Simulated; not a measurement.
# The substitutional impurity Ba_Al in AlN (F-43m) at charge 0, part 2 of 2

How does the lattice of AlN (F-43m) respond to Ba_Al at charge 0, and which states lie at the filling edge? The model is a cell of 54 host atoms with 1 Al taken out and 1 Ba put in.

Plane-wave PAW DFT, r2SCAN; relaxation and single points of a defect supercell.

So far: The starting structure; Relaxing the atoms, r2SCAN.

## (2) Relaxing the atoms, r2SCAN (continued)

Level of this step: plane-wave PAW DFT, r2SCAN; relaxation of all atoms of a defect supercell; PAW set soft_1.

Step by step:

| step | energy less that of the first step (eV) | largest force component (eV/Å) |
| --- | --- | --- |
| 1 | 0.0000 | 8.6136 |
| 2 | -7.2046 | 4.4224 |
| 3 | -10.4338 | 1.5305 |
| 4 | -10.9840 | 0.7854 |
| 5 | -11.1542 | 0.3204 |
| 6 | -11.0993 | 0.8584 |
| 7 | -11.1948 | 0.2231 |
| 8 | -11.1833 | 0.3115 |
| 9 | -11.1973 | 0.0408 |
| 10 | -11.1976 | 0.0098 |

Relaxation steps 6, 8 were tried and not accepted.

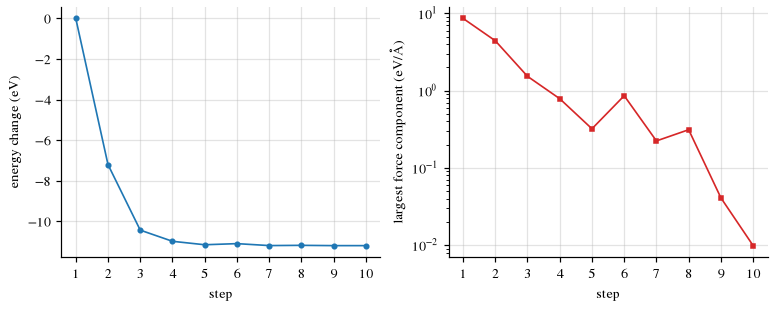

Energy and largest force along the relaxation.

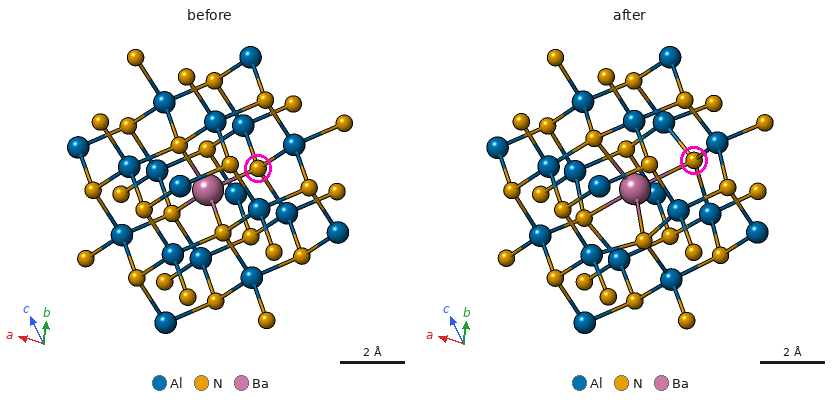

Before and after: the atoms that start within 5 Å of the centre. N18, which moves most, is ringed if it is among them.

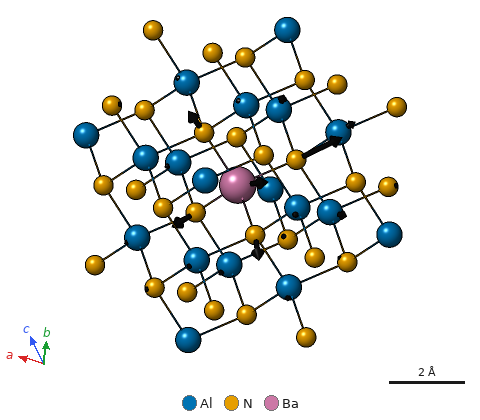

Displacements in the relaxation from the typed sites near the centre, exaggerated, the mean shift taken out; the longest in the cell stands for 0.62 Å.

The atoms that moved most (Å, from the sites as typed, ahead of the random displacement, the mean shift of all atoms taken out):

| atom | dx | dy | dz | length |
| --- | --- | --- | --- | --- |
| N18 | 0.382 | -0.348 | -0.350 | 0.624 |
| N34 | -0.223 | -0.161 | 0.220 | 0.352 |
| N30 | -0.221 | 0.218 | -0.160 | 0.349 |
| N36 | 0.157 | 0.177 | 0.177 | 0.296 |
| Ba35 | 0.086 | -0.181 | -0.176 | 0.267 |
| Al17 | 0.004 | -0.097 | -0.097 | 0.137 |
| Al13 | 0.097 | 0.017 | -0.087 | 0.132 |
| Al5 | 0.097 | -0.087 | 0.016 | 0.132 |

The largest force component ends at 0.0098 eV/Å, within the tolerance of 0.02 eV/Å. The energy fell by 11.20 eV, counted from the randomly displaced start.

Neighbours of Ba35 at the end:

| atom | distance (Å) |
| --- | --- |
| N18 | 2.262 |
| N34 | 2.309 |
| N30 | 2.311 |
| N36 | 2.355 |
| Al17 | 2.976 |
| Al5 | 3.039 |
| Al13 | 3.042 |
| Al33 | 3.093 |
| Al29 | 3.096 |
| Al21 | 3.147 |
| Al25 | 3.152 |

## (3) Levels and charges at this geometry

The relaxed structure is kept and the sampling changed to a 2×2×2 shifted mesh. This run also reports how far each state near the gap is spread, and the spin density at the nuclei.

The sampling is now a 2×2×2 shifted mesh.

The input, q0_M1.point/input.yaml:

```yaml
crystal:
  checkpoint: "../q0_M1.relax.run"
  host: checkpoint
basis:
  ecutwfc: 500
  xc_grid: 2
hamiltonian:
  xc: r2scan
  pseudopotentials: { kind: paw, paw: { folder: soft_1 } }
kpoints:
  mp_grid: { grid: [2, 2, 2], shift: [0.5, 0.5, 0.5] }
magnetization:
  spin_polarized: true
  initial_magnetization: 1
  spin_locking: { lock_magnetization: hard }
scf:
  occupations: { method: fermi_dirac, width: 0.01 }
  max_iter: 60
output:
  forces: true
  eigenvalues: true
  charged_corrections:
    epsilon: 4.64
    static_epsilon: 8.51
    defect_position: [0.333333, 0.666667, 0.666667]
  eigenstates: { localisation: true }
  populations: true
  efg: {}
  band_densities: [{ bands: [v1, v1] }, { bands: [c1, c1] }]
  write_density: true
  write_potential: true
  volumetric_format: npy
  elf: true
checkpoint:
  read: "../q0_M1.relax.run"
  write: "../q0_M1.point.run"
  compress: false
  write_wavefunctions: false
  write_every: 100000
```

Run with:

```console
> dft run input.yaml --threads 4 --pin off --max-ram 7536MiB --backend cpu --events-out ev --progress --plain --runs-dir out
```

Numbers of over 12 decimals in the logs are rounded to 6 here.

Log:

```text
[...]
crystal.checkpoint: the structure is that of <dir>, a `relax` run, at its step 10: its result, under r2scan at a charge of 0 e; 54 atoms read, 0 with a starting moment; crystal.structure_sha256 for this input is
Ba: output.efg is read without spin–orbit coupling, which moves field gradients at and beside such atoms by some per cent and up to a factor of two; PAW files take it under magnetization.noncollinear and magnetization.spin_orbit
[...]
Crystal: 54 atoms, lattice volume = 563.102 Å³
Basis set: ecut = 500 eV, 14331 PW (Γ), exchange–correlation on 144×144×144 points (8 copies of the dense FFT grid, shifted against one another)
Bands: 166, of which v1, the nominal top of the filled ones, is band 112 counted from 1 (111 counted from 0)
Symmetry: 1 space group operations
[...]
k-points: 4 of 8 (time reversal used)
[...]
Stability of the state it starts from, as read at its close in the collinear treatment: not read, because the mixer in use, unlike msr1, does not test its closes by its own steps (another_mixer); its run was given moments
Starting moments: Σ|m| = 1 μB on 54 of 54 sites; this step starts from the density that it was given
[...]
SCF iter  11: F=-30483.273816 eV  HF=-30483.273816 eV  |F-HF|=5.49e-10  |Δ(HF+E_count)|=   9.65e-9  Δρ=1.11e-6 (↑9.74e-7 ↓1.11e-6)  dr2=1.69e-8  dr2_τ=1.82e-10  dr2_m=2.39e-10  M=1.000 μB ∫|m|=1.172 μB  ethr=2.87e-11  ⟨swp⟩=7.2  Hψ=5900  notcnv=0
SCF 1 converged in 11 iterations: F = -30483.273816 eV  dr2 = 1.69e-8
[...]
this state was not tested for a lower state beside it, because the mixer in use, unlike msr1, does not test its closes by its own steps (another_mixer; see scf.mixing.algorithm and scf.lower_state_search)
SCF converged after 11 iterations
Magnetization: 1.0000 μB (112.0000 up, 111.0000 down)
Absolute magnetization: 1.1743 μB (∫|ρ↑−ρ↓|, with the PAW one-centre terms)
[...]
Per-site moments (μB) at R_I (Å): [(2.7811124350086362e-5, 0.779009), (-4.329264893747089e-5, 0.780574), (3.06436827160204e-5, 0.779265), [... 51 left out ...]
Free energy (F): -30483.273816 eV
[...]
Internal energy: -30483.273816 eV  (E = F + TS)
E sigma→0 (E₀):  -30483.273816 eV
Fermi energy:    8.927928 (↑ 10.121948, ↓ 8.926179) eV
[...]
--- Forces (eV/Å), atoms counted from 1 ---
  atom   1  Al     0.04055533     0.05013472     0.04995764
  atom   2  N     -0.04304543    -0.03799727    -0.03699035
  [... 15 atoms left out ...]
  atom  18  N     -0.20111388    -0.08095942    -0.07004929
  [... 2 atoms left out ...]
  atom  21  Al    -0.01783431     0.07749008    -0.01568033
  [... 1 atom left out ...]
  atom  23  Al     0.05127558    -0.00091192     0.06311424
  [... 6 atoms left out ...]
  atom  30  N      0.06903618    -0.11600677    -0.26164246
  atom  31  Al     0.05051885     0.06213364    -0.00025225
  [... 2 atoms left out ...]
  atom  34  N      0.07370559    -0.26832639    -0.12150163
  atom  35  Ba     0.13474985     0.29091145     0.27943874
  atom  36  N     -0.09504435    -0.08571425    -0.08639137
  [... 14 atoms left out ...]
  atom  51  Al     0.01788677     0.00013313     0.04509602
  [... 1 atom left out ...]
  atom  53  Al    -0.01964221     0.05019967     0.05093446
  [... 1 atom left out ...]
  max |Σ_I F_I| component: 3.55e-2 eV/Å
--- PAW observables at the nuclei: V_zz in 10²¹ V/m², potentials from the cell's mean, atoms counted from 1 ---
  [... 34 lines on atoms farther from the defect left out ...]
  atom  18  N  V_zz =    +4.980856   η = 0.0946   by run symmetry: allowed
            electrostatic potential = -517.039392 V   contact ρ = 1413.994048 e/Å³   contact ρ_s (e/Å³): all electrons +0.645334, valence +1.320239
  [... 4 lines on atoms farther from the defect left out ...]
  atom  21  Al V_zz =    +1.348547   η = 0.5977   by run symmetry: allowed
[...]
atom  23  Al V_zz =    +1.370334   η = 0.5566   by run symmetry: allowed
[...]
atom  30  N  V_zz =    -3.124532   η = 0.0287   by run symmetry: allowed
[...]
atom  31  Al V_zz =    +1.367947   η = 0.5662   by run symmetry: allowed
[...]
atom  34  N  V_zz =    -3.107894   η = 0.0295   by run symmetry: allowed
[...]
atom  35  Ba V_zz =    +8.662043   η = 0.5504   by run symmetry: allowed
[...]
atom  36  N  V_zz =    -3.153034   η = 0.0165   by run symmetry: allowed
[...]
atom  51  Al V_zz =    -1.584284   η = 0.5311   by run symmetry: allowed
[...]
atom  53  Al V_zz =    -1.584088   η = 0.5648   by run symmetry: allowed
[...]
--- Band table (eV; the first three rows and the last of 8) ---
[...]
[... further k-points left out ...]
--- Löwdin populations: 54 sites ---
  site symbol       q [e]    m [muB]
     0     Al      1.8887     0.0002
     1      N      6.0436    -0.0000
  [... 15 atoms left out ...]
    17      N      5.9485     0.6235
  [... 2 atoms left out ...]
    20     Al      1.9340    -0.0001
  [... 1 atom left out ...]
    22     Al      1.9290     0.0004
  [... 6 atoms left out ...]
    29      N      6.1780     0.0773
    30     Al      1.9288     0.0005
  [... 2 atoms left out ...]
    33      N      6.1770     0.0805
    34     Ba      7.7380     0.0743
    35      N      6.1852     0.0379
  [... 14 atoms left out ...]
    50     Al      1.9184    -0.0040
  [... 1 atom left out ...]
    52     Al      1.9170    -0.0020
  [... 1 atom left out ...]
  spilling = 0.009391 (of n_electrons = 223.000000)
--- Band densities, each state counted as filled ---
  window                                       electrons  max residual (eV)  cut levels
  bands: [v1, v1]                    1.000000 + 1.000000             2.7e-4           0
  bands: [c1, c1]                    1.000000 + 1.000000             1.8e-4           0
```

It took 2 min on 4 threads of Arm Neoverse V1, shared host; peak memory 3 GiB.

Reading the cycles: dr2 is the Hartree energy of the density residual (eV), the measure of convergence; HF is the Harris–Foulkes estimate of the energy, which meets the free energy F at convergence.

Under r2SCAN at a 2×2×2 shifted mesh the largest force component on this structure is 0.29 eV/Å, so it isn't at rest in these settings.

States next to the filling edge at the first k-point, on the run's own zero (eigenstates.tsv). The participation number counts the atoms that a state is spread over, of 54; bands count from 0.

| spin | band | energy (eV) | occupation | participation | largest share on | share |
| --- | --- | --- | --- | --- | --- | --- |
| down | 105 | 6.959 | 1.00 | 16.7 | N50 | 0.12 |
| down | 106 | 7.077 | 1.00 | 26.6 | N36 | 0.09 |
| down | 107 | 7.085 | 1.00 | 31.8 | N36 | 0.07 |
| down | 108 | 7.437 | 1.00 | 6.8 | N30 | 0.22 |
| down | 109 | 8.260 | 1.00 | 4.1 | N36 | 0.47 |
| down | 110 | 8.285 | 1.00 | 5.2 | N34 | 0.30 |
| down | 111 | 9.349 | 0.00 | 4.4 | N18 | 0.43 |
| down | 112 | 12.233 | 0.00 | 47.5 | Al9 | 0.04 |
| down | 113 | 12.366 | 0.00 | 47.0 | Al9 | 0.04 |
| down | 114 | 12.389 | 0.00 | 47.3 | Al9 | 0.04 |
| down | 115 | 12.463 | 0.00 | 50.9 | Ba35 | 0.03 |
| up | 106 | 6.905 | 1.00 | 27.1 | N36 | 0.08 |
| up | 107 | 7.055 | 1.00 | 26.1 | N36 | 0.09 |
| up | 108 | 7.061 | 1.00 | 31.1 | N36 | 0.06 |
| up | 109 | 8.004 | 1.00 | 5.1 | N36 | 0.40 |
| up | 110 | 8.127 | 1.00 | 5.3 | N34 | 0.29 |
| up | 111 | 8.387 | 1.00 | 8.6 | N36 | 0.18 |
| up | 112 | 12.219 | 0.00 | 47.4 | Al9 | 0.04 |
| up | 113 | 12.344 | 0.00 | 46.7 | Al9 | 0.03 |
| up | 114 | 12.383 | 0.00 | 47.3 | Al9 | 0.04 |
| up | 115 | 12.436 | 0.00 | 51.0 | Ba35 | 0.03 |
| up | 116 | 13.049 | 0.00 | 44.4 | Ba35 | 0.06 |

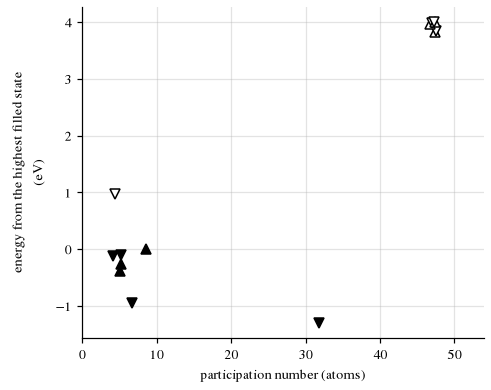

States next to the filling edge at the first k-point: energy against spread. Filled marks are occupied, open marks empty; triangles up and down are the spins.

Under r2SCAN at the first k-point of a 2×2×2 shifted mesh, the highest filled state is spin up, spread over 9 of 54 atoms, and the lowest empty one, 0.96 eV above it, is spin down, spread over 4 of 54 atoms.

Löwdin populations of the atoms near the centre, and their excess over far atoms of the same element, which can also hold differences between inequivalent host sites (the log counts sites from 0):

| atom | distance from the centre (Å) | electrons | excess |
| --- | --- | --- | --- |
| Ba35 | 0.27 | 7.738 | - |
| N36 | 2.18 | 6.185 | 0.133 |
| N34 | 2.24 | 6.177 | 0.125 |
| N30 | 2.24 | 6.178 | 0.126 |
| N18 | 2.52 | 5.949 | -0.103 |
| Al53 | 3.10 | 1.917 | 0.034 |
| Al23 | 3.11 | 1.929 | 0.046 |
| Al31 | 3.12 | 1.929 | 0.046 |

The largest moments in the atoms' spheres: N18 0.45, Ba35 0.07, N34 0.06, N30 0.06, N50 0.04, N42 0.04 μB.

Contact couplings A = (2/3) μ0 ge μB gN μN ρs / (2S h), for each element's most abundant magnetic isotope:

| atom | isotope | distance from the centre (Å) | contact spin density (e/Å³) | A (MHz) |
| --- | --- | --- | --- | --- |
| N18 | 14N | 2.52 | 0.645 | 30.9 |
| Al17 | 27Al | 3.23 | -0.0819 | -14.2 |
| Al5 | 27Al | 3.22 | -0.0758 | -13.1 |
| Al13 | 27Al | 3.22 | -0.0749 | -12.9 |
| Al53 | 27Al | 3.10 | 0.0285 | 4.9 |
| Al47 | 27Al | 3.14 | 0.0253 | 4.4 |
| Al51 | 27Al | 3.13 | 0.0250 | 4.3 |
| N34 | 14N | 2.24 | 0.0881 | 4.2 |
| N30 | 14N | 2.24 | 0.0843 | 4.0 |
| Ba35 | 137Ba | 0.27 | -0.0493 | -3.6 |

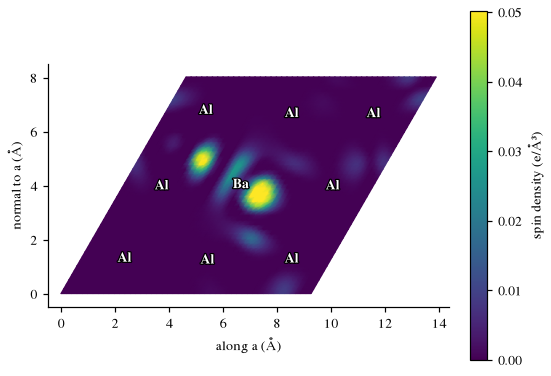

Spin density in the ac plane at fractional y = 0.667, through the centre, with atoms of Al and Ba within 0.45 Å of it.

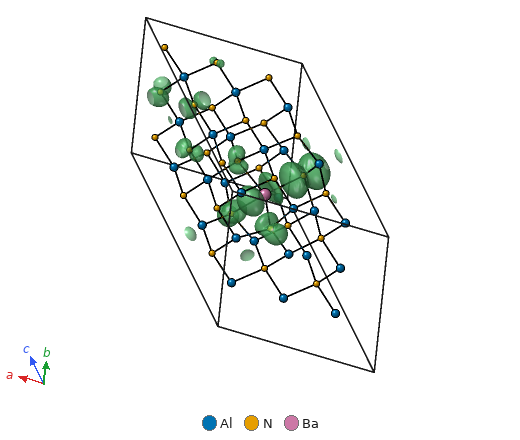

Surface of spin density = 0.017 e/Å³, which holds about 70 % of the integral of its size.

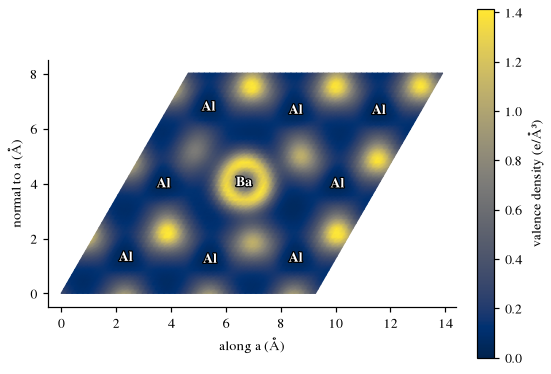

Valence density in the ac plane at fractional y = 0.667, through the centre, with atoms of Al and Ba within 0.45 Å of it. It is the smooth field of the valence electrons, not physical close to the nuclei.

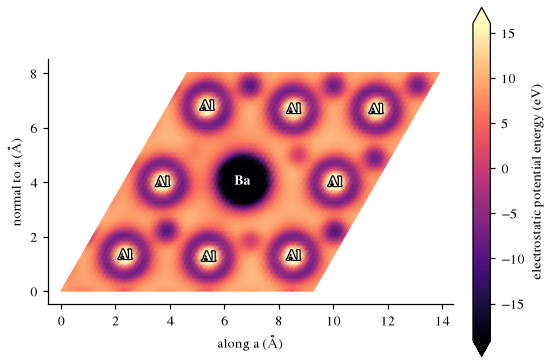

Electrostatic potential energy in the ac plane at fractional y = 0.667, through the centre, with atoms of Al and Ba within 0.45 Å of it. With pseudopotentials it is smooth inside the atoms' cores, unlike the true potential.

From the caveats of place-levels on the r2SCAN run of this state at a 2×2×2 shifted mesh, each cut to its opening words:

- charge 0 (1 μB): its alignment with the host at atomic sites is doubtful: the mean over the far sites moves by +0.3267 eV from their farther parts to their nearer, more than [...]
- charge 0 (1 μB): its sublattices stand up to 0.0043 Å off the host's, which by the two runs' forces adds about -0.01 eV to its energy against the host's, and moves the band [...]
- charge 0 (1 μB): flagged: stability check not made

## (4) Outcome

```yaml
charge: 0
total_moment: 1.00 μB, locked in the input
energy_gained_in_the_first_finished_relaxation_of_this_state_as_set_up: 11.20 eV, from the randomly displaced start
largest_displacement_from_the_ideal_sites: 0.62 Å
neighbours_of_ba35: N 2.26, N 2.31, N 2.31, N 2.36, Al 2.98, Al 3.04, Al 3.04, Al 3.09, Al 3.10 Å
move_of_ba35_off_its_site: 0.27 Å
highest_filled_state_at_the_first_k_point: spin up, spread over 9 of 54 atoms
lowest_empty_state_at_the_first_k_point: 0.96 eV above it, spin down, spread over 4 of 54 atoms
largest_moment_in_an_atom_s_sphere: 0.45 μB on N18
```

What this shows: At charge 0 the cell relaxes by 11.20 eV from its start (a figure that depends in part on that start) in its first finished relaxation; after the last one (r2SCAN) atoms stand up to 0.62 Å from the ideal sites; at the first k-point the highest filled state is spread over 9 of 54 atoms and the lowest empty one lies 0.96 eV above it. place-levels (r2SCAN) holds charge 0 at 1 μB, and puts (+1/0) at 1.06 eV and (0/−1) at 1.99 eV above the valence top, with a gap of 3.92 eV. The energy fell by 11.198 eV from the randomly displaced start; against the sites as typed, N18 ends farthest off, by 0.62 Å, once the mean shift is taken out. What this leaves open: r2SCAN makes the gap too small and tends to spread out bound carriers; spin–orbit coupling, which can matter with heavy atoms, is left out; force components of up to 0.29 eV/Å remain in a run at the final settings.

[Logs are printed without paths, hosts, clocks, repeated set-up lines and the standing remarks that a program may print on its own settings, such as how far it seeks lower states.]

[Hosts, paths, dates, database ids (printed as entryN), source tags and the programs' standing remarks are cut or masked in the printed files.]

[A defect's name tells the site on which it was built; relaxed atoms can leave that site.]

[For some hosts the program warned that the k-mesh of the response run may be too coarse for force constants and the static dielectric constant; such warnings are not shown here.]
